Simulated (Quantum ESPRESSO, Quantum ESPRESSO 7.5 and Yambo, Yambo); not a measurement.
## Excitons of GaN (F-43m): kernels and approximations

Aim: the absorption spectrum of GaN (F-43m) with electron-hole interaction, and what each part of the kernel does.

Method: PBE and many-body steps on it, plane waves, in Quantum ESPRESSO 7.5 and Yambo 5.3.0.

## Step 1: The structure

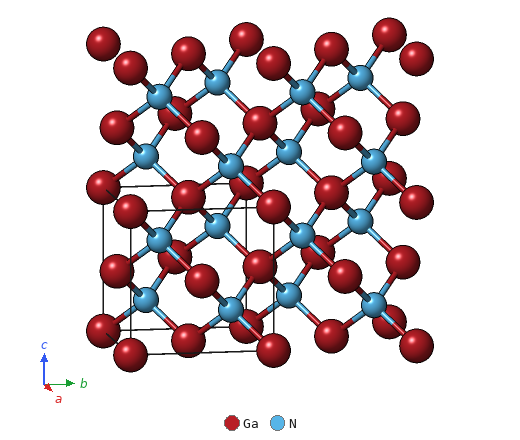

The cell as given, slightly off an axis (gallium red, nitrogen blue). 1×2×2 cells are drawn. This picture shows the conventional cell, with its axes. Bonds to atoms that aren't drawn are left out. Some periodic images of atoms are drawn too.

Coordinates:

```cif
data_structure
_symmetry_space_group_name_H-M 'P 1'
_symmetry_Int_Tables_number 1
_cell_length_a 3.1869
_cell_length_b 3.1869
_cell_length_c 3.1869
_cell_angle_alpha 60.000
_cell_angle_beta 60.000
_cell_angle_gamma 60.000
_cell_volume 22.89
loop_
_atom_site_label
_atom_site_type_symbol
_atom_site_fract_x
_atom_site_fract_y
_atom_site_fract_z
_atom_site_occupancy
Ga1 Ga 0.00000 0.00000 0.00000 1
N2 N 0.75000 0.75000 0.75000 1
```

The cell and positions are those that the Materials Project relaxed with its own functionals (PBE, PBE+U or r2SCAN), kept fixed. This is not the form that GaN usually takes at ambient conditions.

## Step 2: Empty states on the mesh, 4×4×4 mesh, 64 bands

This step: Quantum ESPRESSO 7.5; DFT, PBE, plane waves, norm-conserving pseudopotentials.

The sums over transitions need many empty states on a uniform mesh; this step solves for them.

pw.in

```
&control
  calculation = 'nscf'
  prefix = 'x'
  outdir = 'o'
  pseudo_dir = 'pseudo'
/
&system
  ibrav = 0
  nat = 2
  ntyp = 2
  ecutwfc = 104.0
  nbnd = 64
  force_symmorphic = .true.
/
&electrons
  conv_thr = 1e-9
  electron_maxstep = 80
  diago_full_acc = .true.
  diago_thr_init = 5e-6
/
ATOMIC_SPECIES
  Ga 69.723 Ga.upf
  N 14.007 N.upf
CELL_PARAMETERS angstrom
  0.0000000000 2.2535006075 2.2535006075
  2.2535006075 0.0000000000 2.2535006075
  2.2535006075 2.2535006075 0.0000000000
ATOMIC_POSITIONS crystal
  Ga 0.0000000000 0.0000000000 0.0000000000
  N 0.7500000000 0.7500000000 0.7500000000
K_POINTS automatic
  4 4 4 0 0 0
```

On the command line:

```
OMP_NUM_THREADS=1 mpirun -n 8 pw.x -nk 4 -in pw.in > pw.out
```

Output:

```text
Program PWSCF v.7.5 starts

     This program is part of the open-source Quantum ESPRESSO suite
     for quantum simulation of materials; please cite
         "P. Giannozzi et al., J. Phys.:Condens. Matter 21 395502 (2009);
         "P. Giannozzi et al., J. Phys.:Condens. Matter 29 465901 (2017);
         "P. Giannozzi et al., J. Chem. Phys. 152 154105 (2020);
     in publications or presentations arising from this work. More details at

     Atomic positions and unit cell read from directory:
     o/x.save/

     Message from routine setup:
[...]
k =-0.3536-0.3536 0.3536 (  2788 PWs)   bands (ev):

[...]
79.3958  85.0606  86.8498  86.8498  89.7838  89.7838  91.5902  93.7965
    93.7965  94.3647  94.3647  94.4060  98.7773 101.7682 101.7682 102.7861

          k = 0.3536 0.0000 0.0000 (  2786 PWs)   bands (ev):

     [... further k-points ...]

     highest occupied, lowest unoccupied level (ev):    11.6293   13.3821

     XML data file, pseudopotentials, collected wavefunctions

=------------------------------------------------------------------------------=
   JOB DONE.
=------------------------------------------------------------------------------=
```

Elapsed: 1.9 s, on 8 MPI ranks of Arm Neoverse V2, shared host; peak memory 0.05 GiB.

Numbers from this step:

* gap: 1.753 eV
* k of the valence top: 0, 0, 0
* k of the conduction bottom: 0, 0, 0
* least direct gap: 1.753 eV
* k points computed: 8
* lowest point of the top converged band, above the valence top: 77.4474 eV

On this mesh the gap is 1.753 eV.

The density comes from a self-consistent run that is not shown.

## Step 3: Conversion and set-up

This step: Yambo 5.3.0; conversion and set-up on PBE, plane waves, norm-conserving pseudopotentials.

The states are converted to the many-body program's format and the q mesh is built.

On the command line:

```
(cd o/x.save; p2y > p2y.log; mv SAVE ../..); yambo > setup.log
```

Output:

```text
 Yambo, version 5.3.0

 [02] CORE Variables Setup
 =========================

  [02.01] Unit cells
  ==================

  Cell kind             :  FCC
  Atoms in the cell     :  Ga  N
  number of Ga atoms    :  1
  number of N  atoms    :  1

  List of atomic masses
  Mass of Ga    :  69.72300
  Mass of N     :  14.00700

  List of atomic coordinates    : [cc]
  Ga1       :  0.000000  0.000000  0.000000  order 1
  N1       :  6.387748  6.387748  6.387748  order 2

  Alat factors          :  4.258499  4.258499  4.258499 [a.u.]
  Direct lattice volume :  154.4542 [a.u.]
[...]
==========================================

 IBZ Q-points                                      :   8
 BZ  Q-points                                      :   64

 K/Q-points units:
 rlu = crystal or reduced units; cc = cartesian coordinates; iku = interal k-units

 Q [1]          [rlu]:  0.000000  0.000000  0.000000
 Q [2]          [rlu]:  0.10757E-16  0.10757E-16  0.25000
 Q [3]          [rlu]: -0.21514E-16 -0.21514E-16 -0.50000
[...]
Q [7]          [rlu]:  0.46183E-16 -0.50000     -0.50000
 Q [8]          [rlu]:  0.250000 -0.500000 -0.250000

  [03.01] X indexes
  =================

   [03.01.01] Sigma indexes
   ========================

 [06] Game Over & Game summary
```

## Step 4: Screening and self-energy, 4×4×4 mesh, 64 bands, screening to 163.3 eV

G0W0 replaces the xc potential by the self-energy, built once from these orbitals. Only a window of levels is corrected, while the sums run over the empty bands that the input names.

This step: G0W0 on PBE, plane waves, norm-conserving pseudopotentials.

gw1.in

```
HF_and_locXC
gw0
dyson
ppa
em1d
rim_cut
RandQpts= 1000000
RandGvec= 1 RL
EXXRLvcs= 104 Ry
VXCRLvcs= 416 Ry
Chimod= "HARTREE"
% BndsRnXp
 1 | 64 |
%
NGsBlkXp= 12 Ry
% LongDrXp
 1 | 1 | 1 |
%
% GbndRnge
 1 | 64 |
%
DysSolver= "n"
ExtendOut
PPAPntXp= 27.21138 eV
% QPkrange
 1 | 1 | 12 | 15 |
%
```

On the command line:

```
OMP_NUM_THREADS=1 mpirun -n 8 yambo -F gw1.in -J gw1 -C gw1 > gw1.log
```

Output:

```text
 Yambo, version 5.3.0

 [02] CORE Variables Setup
 =========================

  [... cell, symmetries and grids as in the set-up ...]

  [02.05] Energies & Occupations
  ==============================

  [X] === General ===
  [X] Electronic Temperature                        :  0.000000  0.000000 [eV K]
  [X] Bosonic    Temperature                        :  0.000000  0.000000 [eV K]
  [X] Finite Temperature mode                       : no
  [X] El. density                                   :  0.11360E+25 [cm-3]
[...]
Sx RL components                                 :  2741

   QP @ state[ 1 ] K range                          :  1  1
   QP @ state[ 1 ] b range                          :  12  15
   GF energies kind                                 : Perdew, Burke & Ernzerhof(X)+Perdew, Burke & Ernzerhof(C)
   GF WF`s kind                                     : Perdew, Burke & Ernzerhof(X)+Perdew, Burke & Ernzerhof(C)
   Xs energies kind                                 : Perdew, Burke & Ernzerhof(X)+Perdew, Burke & Ernzerhof(C)
   Xs WF`s kind                                     : Perdew, Burke & Ernzerhof(X)+Perdew, Burke & Ernzerhof(C)

 [11] Game Over & Game summary
```

Numbers from this step:

```
G0W0 gap on the points computed              : 2.530 eV
starting gap on the mesh                     : 1.753 eV
k of the valence top                         : 0, 0, 0
k of the conduction bottom                   : 0, 0, 0
least direct G0W0 gap on the computed points : 2.530 eV
```

The gap on the mesh goes from 1.75 eV to 2.53 eV, a correction of +0.78 eV.

The gap opens by 0.778 eV; the next steps shift the empty bands rigidly by 0.778 eV.

## Step 5: Empty states on the mesh, 4×4×4 mesh, 21 bands

This step: Quantum ESPRESSO 7.5; DFT, PBE, plane waves, norm-conserving pseudopotentials.

Changes to pw.in since step 2:

```diff
@@ -11,3 +11,3 @@
   ecutwfc = 104.0
-  nbnd = 64
+  nbnd = 21
   force_symmorphic = .true.
```

On the command line:

```
OMP_NUM_THREADS=1 mpirun -n 8 pw.x -nk 4 -in pw.in > pw.out
```

Output:

```text
[banner, memory and clock lines left out]
Program PWSCF v.7.5 starts

     Atomic positions and unit cell read from directory:
     o/x.save/

     Message from routine setup:
     using ibrav=0 with symmetry is DISCOURAGED, use correct ibrav instead

     bravais-lattice index     =            0
     lattice parameter (alat)  =       6.0224  a.u.
     unit-cell volume          =     154.4542 (a.u.)^3
     number of atoms/cell      =            2
     number of atomic types    =            2
     number of electrons       =        26.00
[...]
-130.4589 -81.1984 -81.1979 -81.1979  -3.7464  -1.8262  -1.8262  -1.5707
    -1.5707  -1.5071   7.7858  11.1118  11.1118  15.7170  20.4400  22.4403
    22.4403  27.6520  28.4742  28.4742  34.2564

          k =-0.3536-0.3536 0.3536 (  2788 PWs)   bands (ev):

  -130.4588 -81.1992 -81.1981 -81.1981  -3.4070  -1.8011  -1.8011  -1.5283
    -1.5283  -0.2881   4.6109  10.6661  10.6661  16.3033  20.3576  22.0342
    22.0342  27.2744  31.2403  31.2403  34.7769

          k = 0.3536 0.0000 0.0000 (  2786 PWs)   bands (ev):

     [... further k-points ...]

     highest occupied, lowest unoccupied level (ev):    11.6293   13.3821

     XML data file, pseudopotentials, collected wavefunctions
```

Run time: 1 s. Hardware: 8 MPI ranks; peak memory 0.05 GiB.

This step gave:

- gap: 1.753 eV
- k of the valence top: 0, 0, 0
- k of the conduction bottom: 0, 0, 0
- least direct gap: 1.753 eV
- k points computed: 8
- lowest point of the top converged band, above the valence top: 18.82 eV

On this mesh the gap is 1.753 eV.

## Step 6: Conversion and set-up

This step: Yambo 5.3.0; conversion and set-up on PBE, plane waves, norm-conserving pseudopotentials.

On the command line:

```
(cd o/x.save; p2y > p2y.log; mv SAVE ../..); yambo > setup.log
```

Output:

```text
 Yambo, version 5.3.0

 [02] CORE Variables Setup
 =========================

  [02.01] Unit cells
  ==================

  Cell kind             :  FCC
  Atoms in the cell     :  Ga  N
  number of Ga atoms    :  1
  number of N  atoms    :  1

  List of atomic masses
  Mass of Ga    :  69.72300
  Mass of N     :  14.00700

  List of atomic coordinates    : [cc]
  Ga1       :  0.000000  0.000000  0.000000  order 1
  N1       :  6.387748  6.387748  6.387748  order 2

  Alat factors          :  4.258499  4.258499  4.258499 [a.u.]
  Direct lattice volume :  154.4542 [a.u.]
[...]
==========================================

 IBZ Q-points                                      :   8
 BZ  Q-points                                      :   64

 K/Q-points units:
 rlu = crystal or reduced units; cc = cartesian coordinates; iku = interal k-units

 Q [1]          [rlu]:  0.000000  0.000000  0.000000
 Q [2]          [rlu]:  0.10757E-16  0.10757E-16  0.25000
 Q [3]          [rlu]: -0.21514E-16 -0.21514E-16 -0.50000
[...]
Q [7]          [rlu]:  0.46183E-16 -0.50000     -0.50000
 Q [8]          [rlu]:  0.250000 -0.500000 -0.250000

  [03.01] X indexes
  =================

   [03.01.01] Sigma indexes
   ========================

 [06] Game Over & Game summary
```

(Part 1 of 4 ends here.)

[Paths, hosts, dates, memory and timing lines, banners, echoed tables and standing remarks are left out of the program output.]

[Logs are printed without paths, hosts, clocks, repeated set-up lines and the standing remarks that a program may print on its own settings, such as how far it seeks lower states.]

[Runs of the session that timed out or met a known fault of the program may be left out.]

[Hosts, paths, dates, database ids (printed as entryN), source tags and the programs' standing remarks are cut or masked in the printed files.]
